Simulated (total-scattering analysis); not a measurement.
# Picking out the neighbours of Zn in glassy 51SiO₂–14Al₂O₃–34ZnO (mol %)

600 atoms of glassy 51SiO₂–14Al₂O₃–34ZnO (mol %) at 300 K were simulated by classical molecular dynamics, Morse and Coulomb pair potential with partial charges (Pedone, Malavasi, Menziani, Cormack and Segre, J. Phys. Chem. B 110, 11780 (2006)). The density is 3.39 g/cm³. All curves are averages over 8.0 ps. How it was made: 600 atoms placed at random at 2.97 g/cm³, melted at 4000 K for 8 ps, cooled at 150 K/ps. So fast a quench leaves no time for crystals. F(Q) was worked out twice from the same atoms, with all Zn as ⁶⁷Zn and as ⁶⁴Zn.

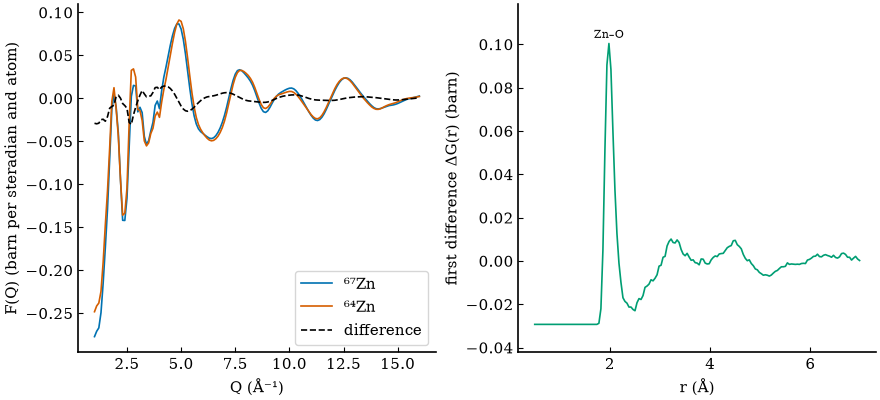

⁶⁷Zn scatters neutrons with a length of 7.58 fm, ⁶⁴Zn with 5.23 fm. All other atoms scatter as before, so in the difference of the two F(Q) every pair without Zn cancels. What is left weighs Zn–O with 66 %, Zn–Zn with 14 %, Zn–Si with 14 % and Al–Zn with 6 %. The right panel shows the same difference by distance, taken straight from the pair functions: a peak at 1.98 Å for Zn–O.

Run time: 74 s on 1 thread of Arm Neoverse V2, shared host (LAMMPS, dynamics of 30437 steps in all, Al58Zn70Si105O367, 600 atoms).
